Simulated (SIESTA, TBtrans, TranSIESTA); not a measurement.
# 1,6-hexanedithiolate between adatoms on two Au(111) faces, 3 x 3 cell (relaxed at zero bias, lead layers held): electron transport, part 3 of 4

The experiment to be met: conductance 2.6e-4 G₀ ± 2.6e-5 at 300 K (scanning-tunnelling-microscope break junction, peak of the conductance histogram; Charge Transport in Single Au|Alkanedithiol|Au Junctions: Coordination Geometries and Conformational Degrees of Freedom (2008), arxiv:0802.2407). A study of how the conductance of 1,6-hexanedithiolate between adatoms on two Au(111) faces, 3 x 3 cell (relaxed at zero bias, lead layers held) changes with the level of theory. The current runs along the third cell vector; the first and last atoms are layers of the leads.

SIESTA 5.4.2, TBtrans 5.4.2 and TranSIESTA 5.4.2; PBE, numerical atomic orbitals (DZP, SZP on the leads), PseudoDojo norm-conserving files converted to PSML; other levels are named step by step (the session's first sound run).

So far, transmission at the Fermi level: step 5 (transmission at zero bias, 94 atoms, case PBE, DZP, SZP on …) 0.00315. Also open channels of the lead: step 5 7.69.

### 7. Transmission at zero bias, 30 atoms, case leads gold chains, as built

This step: PBE, numerical atomic orbitals (DZP), PseudoDojo norm-conserving files converted to PSML; open system by non-equilibrium Green functions (TBtrans 5.4.2).

The input, TBT.fdf:

```
TS.Voltage 0 eV
%block TBT.k
  1 0 0 0.0
  0 1 0 0.0
  0 0 1 0.0
%endblock TBT.k
%block TBT.Contour.line
  from -2.0125 eV to 2.0125 eV
  delta 0.025 eV
  method mid-rule
%endblock TBT.Contour.line
TBT.T.Bulk true
TBT.DOS.Gf true
TBT.T.Eig 3
TBT.Elecs.Eta 0.0001 eV
TBT.DOS.A true
TBT.Current.Orb true
%include DEV.fdf
```

Command:

```bash
> OMP_NUM_THREADS=1 mpirun -n 8 tbtrans TBT.fdf > chain.tbt0.out
```

The log of the run:

```text
[set-up: chosen lines alone; mixer, timer, moment and ruler lines and repeats of a warning are left out throughout]
                           *  WELCOME TO TBtrans  *
reinit: Reading from file TBT.fdf
reinit: System Label: DEV
tbt: Number of transport k-points = 1
tbt: Electronic temperature (reference)             =  300.0000 K
tbt: No applied bias
tbt:           >> Electrodes <<
tbt: >> Left
tbt:   Chemical shift                               =    0.000000 eV
tbt:   Electronic temperature                       =  300.000000 K
[...]
tbt:   Electronic temperature                       =  300.000000 K
tbt:   Electrode self-energy imaginary Eta          =  0.1000E-03 eV
ts:              >> TBtrans contour <<
 Left principal cell is perfect!
 Right principal cell is perfect!
Region (24): [A]-device
  [ 4 -- 27 ]
  [ 1 -- 3 ]
  [ 4 -- 5 ]
  [ 28 -- 30 ]
  [ 26 -- 27 ]
Region (5): [TRI] device region
tbt: [memory] sum of electrode and sparse: 1.962 MB
tbt: Estimated file size of DEV.TBT.nc: 19.669 MB
[...]
Currents (ensure entire Fermi function window):
Left -> Right, V [V] / I [A]:  0.00000     V /  0.00000     A
Left -> Right, V [V] / P [W]:  0.00000     V /  0.00000     W
```

The job ended after 1.5 s (8 MPI ranks of Arm Neoverse V2, shared host; peak memory 0.26 GiB).

One spin. Table of transmission by energy, zero at the Fermi level:

| energy (eV) | transmission |
| --- | --- |
| -2.0000 | 0.00683 |
| -1.8250 | 0.108 |
| -1.7500 | 0.0389 |
| -1.6000 | 0.0688 |
| -1.5000 | 0.0376 |
| -1.2500 | 0.00810 |
| -1.0000 | 0.00260 |
| -0.7500 | 0.00386 |
| -0.5000 | 0.00746 |
| -0.2500 | 0.0457 |
| -0.1500 | 0.183 |
| 0.0000 | 0.0120 |
| 0.2500 | 0.00129 |
| 0.5000 | 3.6e-4 |
| 0.7500 | 1.0e-4 |
| 1.0000 | 1.8e-5 |
| 1.2500 | 1.9e-7 |
| 1.5000 | 4.4e-6 |
| 1.7500 | 1.4e-5 |
| 2.0000 | 2.4e-5 |

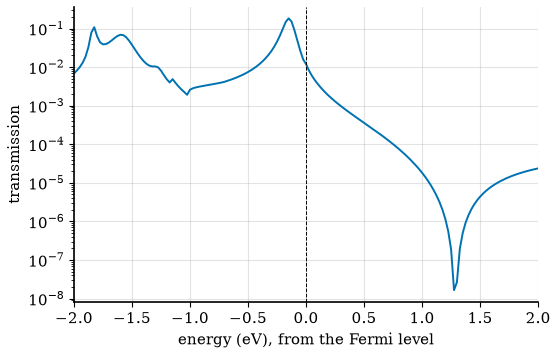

Transmission, plotted against energy.

The conductance is 0.0173 G0, 5.5 times that of the case PBE, DZP, SZP on leads, periodic. That is a thermal mean; T at the Fermi level itself gives 0.0120 G0. The thermopower is positive, since T(E) falls through the Fermi level.

### 8. The junction at zero bias, 94 atoms, case basis SZ, basis lead SZ

This step: PBE, numerical atomic orbitals (SZ, SZ on the leads), PseudoDojo norm-conserving files converted to PSML; periodic run of the junction (SIESTA 5.4.2).

System of this step: 1,6-hexanedithiolate between adatoms on two Au(111) faces, 3 x 3 cell as built, then relaxed. The cell holds 94 atoms: 74 Au, 2 S, 12 H and 6 C. Its edges and angles: a = 8.846 Å, b = 8.846 Å, c = 32.991 Å, α = 90.0°, β = 90.0°, γ = 60.0°. Regions: left electrode layer, 27 atoms (27 Au); scattering region, 40 atoms (20 Au, 2 S, 12 H and 6 C); right electrode layer, 27 atoms (27 Au). The structure's axis is c.

Changed here: basis SZ, basis lead SZ. A smaller basis is cheaper as a rule and a larger one more complete; the conductance shows what that is worth. The electrode was run again at this level first.

The input, DEV.fdf:

```
SystemLabel DEV
NumberOfAtoms 94
NumberOfSpecies 4
%block ChemicalSpeciesLabel
  1 79 Au
  2 16 S
  3 1 H
  4 6 C
%endblock ChemicalSpeciesLabel
LatticeConstant 1.0 Ang
%block LatticeVectors
  8.845906 0.000000 0.000000
  4.422953 7.660779 0.000000
  0.000000 0.000000 32.991097
%endblock LatticeVectors
AtomicCoordinatesFormat Ang
%block AtomicCoordinatesAndAtomicSpecies
  0.000000 0.000000 1.203775 1
  1.474318 2.553593 1.203775 1
  2.948635 5.107186 1.203775 1
  2.948635 0.000000 1.203775 1
  4.422953 2.553593 1.203775 1
  5.897271 5.107186 1.203775 1
  5.897271 0.000000 1.203775 1
  7.371588 2.553593 1.203775 1
  8.845906 5.107186 1.203775 1
  1.474318 0.851198 3.611326 1
  2.948635 3.404791 3.611326 1
  4.422953 5.958384 3.611326 1
  4.422953 0.851198 3.611326 1
  5.897271 3.404791 3.611326 1
  7.371588 5.958384 3.611326 1
  7.371588 0.851198 3.611326 1
  8.845906 3.404791 3.611326 1
  10.320223 5.958384 3.611326 1
  2.948635 1.702395 6.018877 1
  4.422953 4.255988 6.018877 1
  5.897271 6.809581 6.018877 1
  5.897271 1.702395 6.018877 1
  7.371588 4.255988 6.018877 1
  8.845906 6.809581 6.018877 1
  8.845906 1.702395 6.018877 1
  10.320223 4.255988 6.018877 1
  11.794541 6.809581 6.018877 1
  4.403829 2.541285 8.105447 1
  3.699434 0.466347 8.925836 2
  1.928525 1.498570 10.285415 3
[... 58 atom lines left out ...]
  5.897271 1.702395 31.787322 1
  7.371588 4.255988 31.787322 1
  8.845906 6.809581 31.787322 1
  8.845906 1.702395 31.787322 1
  10.320223 4.255988 31.787322 1
  11.794541 6.809581 31.787322 1
%endblock AtomicCoordinatesAndAtomicSpecies
XC.Functional GGA
XC.Authors PBE
PAO.BasisSize SZ
PAO.EnergyShift 0.01 Ry
PAO.SplitNorm 0.15
Mesh.Cutoff 300 Ry
ElectronicTemperature 300 K
Spin non-polarized
MaxSCFIterations 200
SCF.MustConverge true
SCF.DM.Tolerance 0.0001
SCF.H.Tolerance 0.001 eV
SCF.Mixer.Method Pulay
SCF.Mixer.Weight 0.05
SCF.Mixer.History 10
WriteMullikenPop 1
%block PAO.BasisSizes
  Au SZ
%endblock PAO.BasisSizes
%block kgrid.MonkhorstPack
  4 0 0 0.0
  0 4 0 0.0
  0 0 2 0.0
%endblock kgrid.MonkhorstPack
%block TS.Elecs
  Left
  Right
%endblock TS.Elecs
%block TS.Elec.Left
  HS ELEC.TSHS
  chemical-potential Left
  semi-inf-direction -A3
  electrode-position 1
  bulk false
  Eta 0.0001 eV
  Out-of-core true
  tbt.Out-of-core false
%endblock TS.Elec.Left
%block TS.Elec.Right
  HS ELEC.TSHS
  chemical-potential Right
  semi-inf-direction +A3
  electrode-position end -1
  bulk false
  Eta 0.0001 eV
  Out-of-core true
  tbt.Out-of-core false
%endblock TS.Elec.Right
%block TS.ChemPots
  Left
  Right
%endblock TS.ChemPots
%block TS.ChemPot.Left
  mu V/2
  contour.eq
    begin
      C-Left
      T-Left
    end
%endblock TS.ChemPot.Left
%block TS.Contour.C-Left
  part circle
  from -130.0 eV + V/2 to -10 kT + V/2
  points 40
  method g-legendre
%endblock TS.Contour.C-Left
%block TS.Contour.T-Left
  part tail
  from prev to inf
  points 10
  method g-fermi
%endblock TS.Contour.T-Left
%block TS.ChemPot.Right
  mu -V/2
  contour.eq
    begin
      C-Right
      T-Right
    end
%endblock TS.ChemPot.Right
%block TS.Contour.C-Right
  part circle
  from -130.0 eV - V/2 to -10 kT - V/2
  points 40
  method g-legendre
%endblock TS.Contour.C-Right
%block TS.Contour.T-Right
  part tail
  from prev to inf
  points 10
  method g-fermi
%endblock TS.Contour.T-Right
TS.Elecs.Neglect.Principal true
TS.Contours.Eq.Pole 2.5 eV
%block TS.Contours.nEq
  neq
%endblock TS.Contours.nEq
%block TS.Contour.nEq.neq
  part line
  from -|V|/2 - 5 kT to |V|/2 + 5 kT
  delta 0.02 eV
  method mid-rule
%endblock TS.Contour.nEq.neq
SaveElectrostaticPotential true
DM.UseSaveDM true
SolutionMethod diagon
TS.HS.Save true
```

Command:

```bash
> OMP_NUM_THREADS=1 mpirun -n 8 siesta DEV.fdf > sz.scf0.out
```

The log of the run:

```text
[...]
initatomlists: Number of atoms, orbitals, and projectors:     94   784  1994
siesta: k-grid: Number of k-points = 23
Attempting to read DM from file... Failed...
InitMesh: MESH = 80 x 80 x 360 = 2304000
[...]
iscf     Eharris(eV)        E_KS(eV)     FreeEng(eV)     dDmax    Ef(eV) dHmax(eV)
[...]
scf:   17  -299727.602566  -299727.602584  -299727.618538  0.000863  0.835886  0.008625
   scf:   18  -299727.602624  -299727.602607  -299727.618546  0.000493  0.836915  0.002855
   scf:   19  -299727.602609  -299727.602608  -299727.618546  0.000073  0.837089  0.001463
   scf:   20  -299727.602608  -299727.602608  -299727.618546  0.000020  0.837087  0.000573
[...]
SCF Convergence by DM+H criterion
max |DM_out - DM_in|         :     0.0000197511
max |H_out - H_in|      (eV) :     0.0005725530
SCF cycle converged after 20 iterations
siesta:         Total = -299727.602608
siesta:         Fermi =       0.837087
dhscf: Vacuum level (max, mean) =    3.218693    2.571504 eV
Job completed
```

The job ended after 4.2 min (8 MPI ranks; peak memory 1.8 GiB).

The largest force on an atom between the electrode layers is 2.7 eV/Å.

### 9. Transmission at zero bias, 94 atoms, case basis SZ, basis lead SZ

This step: PBE, numerical atomic orbitals (SZ, SZ on the leads), PseudoDojo norm-conserving files converted to PSML; Hamiltonian of the periodic cell between leads' self-energies (TBtrans 5.4.2).

The input, TBT.fdf:

```
TS.Voltage 0 eV
TBT.HS DEV.TSHS
%block TBT.k
  4 0 0 0.0
  0 4 0 0.0
  0 0 1 0.0
%endblock TBT.k
%block TBT.Contour.line
  from -1.02 eV to 1.02 eV
  delta 0.04 eV
  method mid-rule
%endblock TBT.Contour.line
TBT.T.Bulk true
TBT.DOS.Gf true
TBT.T.Eig 3
TBT.Elecs.Eta 0.0001 eV
%include DEV.fdf
```

Command:

```bash
> OMP_NUM_THREADS=1 mpirun -n 8 tbtrans TBT.fdf > sz.tbt0.out
```

The log of the run:

```text
[set-up: chosen lines alone; mixer, timer, moment and ruler lines and repeats of a warning are left out throughout]
                           *  WELCOME TO TBtrans  *
reinit: Reading from file TBT.fdf
reinit: System Label: DEV
tbt: Number of transport k-points = 10
tbt: Electronic temperature (reference)             =  300.0000 K
tbt: No applied bias
tbt:           >> Electrodes <<
tbt: >> Left
tbt:   Chemical shift                               =    0.000000 eV
tbt:   Electronic temperature                       =  300.000000 K
[...]
tbt:   Electronic temperature                       =  300.000000 K
tbt:   Electrode self-energy imaginary Eta          =  0.1000E-03 eV
ts:              >> TBtrans contour <<
 Left principal cell is perfect!
 Right principal cell is perfect!
Region (40): [A]-device
  [ 28 -- 67 ]
  [ 1 -- 27 ]
  [ 28 -- 35 ]
  [ 68 -- 94 ]
  [ 50 -- 67 ]
Region (4): [TRI] device region
tbt: [memory] sum of electrode and sparse: 14.927 MB
tbt: Estimated file size of DEV.TBT.nc: 1.547 MB
[...]
Currents (ensure entire Fermi function window):
Left -> Right, V [V] / I [A]:  0.00000     V /  0.00000     A
Left -> Right, V [V] / P [W]:  0.00000     V /  0.00000     W
```

Wall time 2.9 min (8 MPI ranks); peak memory 0.56 GiB.

One spin. The transmission by energy, zero at the Fermi level:

| energy (eV) | transmission |
| --- | --- |
| -1.000 | 8.3e-4 |
| -0.800 | 5.6e-4 |
| -0.600 | 4.1e-4 |
| -0.400 | 3.3e-4 |
| -0.200 | 2.8e-4 |
| 0.000 | 2.4e-4 |
| 0.200 | 2.2e-4 |
| 0.400 | 2.0e-4 |
| 0.600 | 1.9e-4 |
| 0.800 | 1.9e-4 |
| 1.000 | 1.9e-4 |

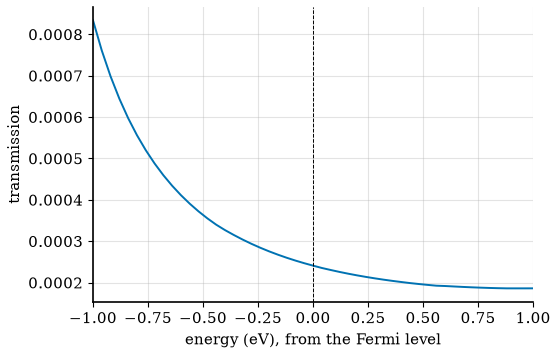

Transmission, plotted against energy.

The conductance is 2.4e-4 G0, 0.076 times that of the case PBE, DZP, SZP on leads, periodic. At the Fermi level one eigenchannel carries it, with T = 2.4e-4 (means over the transverse mesh). The thermopower is positive, since T(E) falls through the Fermi level.

### 10. Self-consistent junction, 0 V, 94 atoms, case functional LDA

This step: LDA, numerical atomic orbitals (DZP, SZP on the leads), PseudoDojo norm-conserving files converted to PSML; periodic run of the junction (SIESTA 5.4.2).

Changed here: functional LDA. The functional moves the levels of the channel against the Fermi level. The electrode was run again at this level first.

DEV.fdf, as its differences from that of step 8:

```diff
@@ -55,5 +55,5 @@
 %endblock AtomicCoordinatesAndAtomicSpecies
-XC.Functional GGA
-XC.Authors PBE
-PAO.BasisSize SZ
+XC.Functional LDA
+XC.Authors PW92
+PAO.BasisSize DZP
 PAO.EnergyShift 0.01 Ry
@@ -72,3 +72,3 @@
 %block PAO.BasisSizes
-  Au SZ
+  Au SZP
 %endblock PAO.BasisSizes
```

Command:

```bash
> OMP_NUM_THREADS=1 mpirun -n 8 siesta DEV.fdf > lda.scf0.out
```

The log of the run:

```text
[...]
initatomlists: Number of atoms, orbitals, and projectors:     94  1126  1994
siesta: k-grid: Number of k-points = 23
Attempting to read DM from file... Failed...
InitMesh: MESH = 80 x 80 x 360 = 2304000
[...]
iscf     Eharris(eV)        E_KS(eV)     FreeEng(eV)     dDmax    Ef(eV) dHmax(eV)
[...]
scf:   24  -298741.092277  -298741.092275  -298741.160006  0.000083 -2.996523  0.002784
   scf:   25  -298741.092271  -298741.092273  -298741.160008  0.000044 -2.996530  0.001494
   scf:   26  -298741.092270  -298741.092271  -298741.160009  0.000025 -2.996507  0.001216
   scf:   27  -298741.092266  -298741.092269  -298741.160010  0.000030 -2.996496  0.000720
[...]
SCF Convergence by DM+H criterion
max |DM_out - DM_in|         :     0.0000300094
max |H_out - H_in|      (eV) :     0.0007197868
SCF cycle converged after 27 iterations
siesta:         Total = -298741.092269
siesta:         Fermi =      -2.996496
dhscf: Vacuum level (max, mean) =    1.772554    1.307522 eV
Job completed
```

The job ended after 13 min (8 MPI ranks; peak memory 2.2 GiB).

The largest force on an atom between the electrode layers is 1.4 eV/Å; atoms there that the relaxation held count too.

### 11. Transmission at zero bias, 94 atoms, case functional LDA

This step: LDA, numerical atomic orbitals (DZP, SZP on the leads), PseudoDojo norm-conserving files converted to PSML; Hamiltonian of the periodic cell between leads' self-energies (TBtrans 5.4.2).

TBT.fdf is that of step 9.

Command:

```bash
> OMP_NUM_THREADS=1 mpirun -n 8 tbtrans TBT.fdf > lda.tbt0.out
```

The log of the run:

```text
[set-up: chosen lines alone; mixer, timer, moment and ruler lines and repeats of a warning are left out throughout]
                           *  WELCOME TO TBtrans  *
reinit: Reading from file TBT.fdf
reinit: System Label: DEV
tbt: Number of transport k-points = 10
tbt: Electronic temperature (reference)             =  300.0000 K
tbt: No applied bias
tbt:           >> Electrodes <<
tbt: >> Left
tbt:   Chemical shift                               =    0.000000 eV
tbt:   Electronic temperature                       =  300.000000 K
[...]
tbt:   Electronic temperature                       =  300.000000 K
tbt:   Electrode self-energy imaginary Eta          =  0.1000E-03 eV
ts:              >> TBtrans contour <<
 Left principal cell is perfect!
 Right principal cell is perfect!
Region (40): [A]-device
  [ 28 -- 67 ]
  [ 1 -- 27 ]
  [ 28 -- 35 ]
  [ 68 -- 94 ]
  [ 50 -- 67 ]
Region (4): [TRI] device region
tbt: [memory] sum of electrode and sparse: 28.965 MB
tbt: Estimated file size of DEV.TBT.nc: 2.215 MB
[...]
Currents (ensure entire Fermi function window):
Left -> Right, V [V] / I [A]:  0.00000     V /  0.00000     A
Left -> Right, V [V] / P [W]:  0.00000     V /  0.00000     W
```

Wall time 6.1 min (8 MPI ranks); peak memory 0.8 GiB.

One spin. The transmission by energy, zero at the Fermi level:

| energy (eV) | transmission |
| --- | --- |
| -1.000 | 0.0155 |
| -0.800 | 0.0336 |
| -0.720 | 0.0375 |
| -0.600 | 0.0238 |
| -0.400 | 0.00760 |
| -0.200 | 0.00383 |
| 0.000 | 0.00299 |
| 0.200 | 0.00133 |
| 0.400 | 0.00503 |
| 0.600 | 9.3e-4 |
| 0.800 | 6.5e-4 |
| 1.000 | 5.5e-4 |

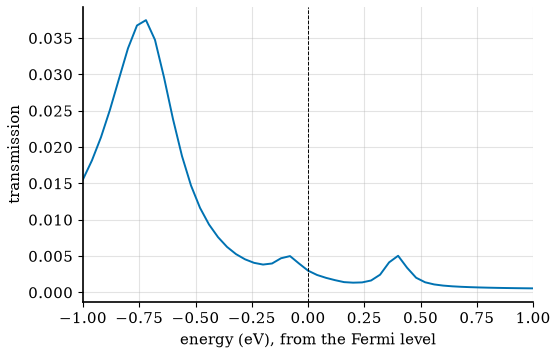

Transmission, plotted against energy.

The conductance is 0.00314 G0, 0.85 % under that of the case PBE, DZP, SZP on leads, periodic. At the Fermi level one eigenchannel carries it, with T = 0.0030 (means over the transverse mesh).

### 12. Transmission at zero bias, 94 atoms, case transverse k mesh 1×1

This step: PBE, numerical atomic orbitals (DZP, SZP on the leads), PseudoDojo norm-conserving files converted to PSML; Hamiltonian of the periodic cell between leads' self-energies (TBtrans 5.4.2).

Changed here: transverse k mesh 1×1. Tunnelling and scattering vary across the zone, so the transverse mesh is tested.

TBT.fdf, as its differences from that of step 11:

```diff
@@ -3,4 +3,4 @@
 %block TBT.k
-  4 0 0 0.0
-  0 4 0 0.0
+  1 0 0 0.0
+  0 1 0 0.0
   0 0 1 0.0
```

Command:

```bash
> OMP_NUM_THREADS=1 mpirun -n 8 tbtrans TBT.fdf > gamma.tbt0.out
```

The log of the run:

```text
[set-up: chosen lines alone; mixer, timer, moment and ruler lines and repeats of a warning are left out throughout]
                           *  WELCOME TO TBtrans  *
reinit: Reading from file TBT.fdf
reinit: System Label: DEV
tbt: Number of transport k-points = 1
tbt: Electronic temperature (reference)             =  300.0000 K
tbt: No applied bias
tbt:           >> Electrodes <<
tbt: >> Left
tbt:   Chemical shift                               =    0.000000 eV
tbt:   Electronic temperature                       =  300.000000 K
[...]
tbt:   Electronic temperature                       =  300.000000 K
tbt:   Electrode self-energy imaginary Eta          =  0.1000E-03 eV
ts:              >> TBtrans contour <<
 Left principal cell is perfect!
 Right principal cell is perfect!
Region (40): [A]-device
  [ 28 -- 67 ]
  [ 1 -- 27 ]
  [ 28 -- 35 ]
  [ 68 -- 94 ]
  [ 50 -- 67 ]
Region (4): [TRI] device region
tbt: [memory] sum of electrode and sparse: 28.965 MB
tbt: Estimated file size of DEV.TBT.nc: 237.727 kB
[...]
Currents (ensure entire Fermi function window):
Left -> Right, V [V] / I [A]:  0.00000     V /  0.00000     A
Left -> Right, V [V] / P [W]:  0.00000     V /  0.00000     W
```

Run time: 38 s. Hardware: 8 MPI ranks; peak memory 0.8 GiB.

One spin. Table of transmission by energy, zero at the Fermi level:

| energy (eV) | transmission |
| --- | --- |
| -1.000 | 0.0196 |
| -0.880 | 0.0324 |
| -0.840 | 0.0354 |
| -0.760 | 0.0317 |
| -0.640 | 0.0111 |
| -0.520 | 0.00350 |
| -0.400 | 0.00178 |
| -0.280 | 0.00198 |
| -0.160 | 0.00860 |
| -0.040 | 0.0352 |
| 0.000 | 0.0216 |
| 0.040 | 0.0123 |
| 0.160 | 0.00356 |
| 0.280 | 0.00171 |
| 0.400 | 0.00106 |
| 0.520 | 7.5e-4 |
| 0.640 | 5.8e-4 |
| 0.760 | 4.7e-4 |
| 0.880 | 4.0e-4 |
| 1.000 | 3.5e-4 |

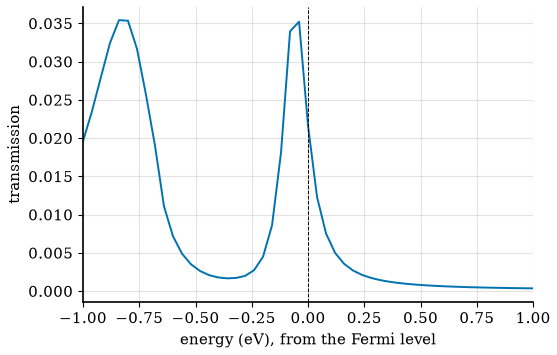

Transmission against energy.

The conductance is 0.0216 G0, 6.8 times that of the case PBE, DZP, SZP on leads, periodic. At the Fermi level one eigenchannel carries it, with T = 0.022.

(Part 3 of 4 ends here.)

[Logs are printed without paths, hosts, clocks, repeated set-up lines and the standing remarks that a program may print on its own settings, such as how far it seeks lower states.]

[Hosts, paths, dates, database ids (printed as entryN), source tags and the programs' standing remarks are cut or masked in the printed files.]

[The hand estimate by Mott's formula is printed only where it lies within 25 % of the full integral.]
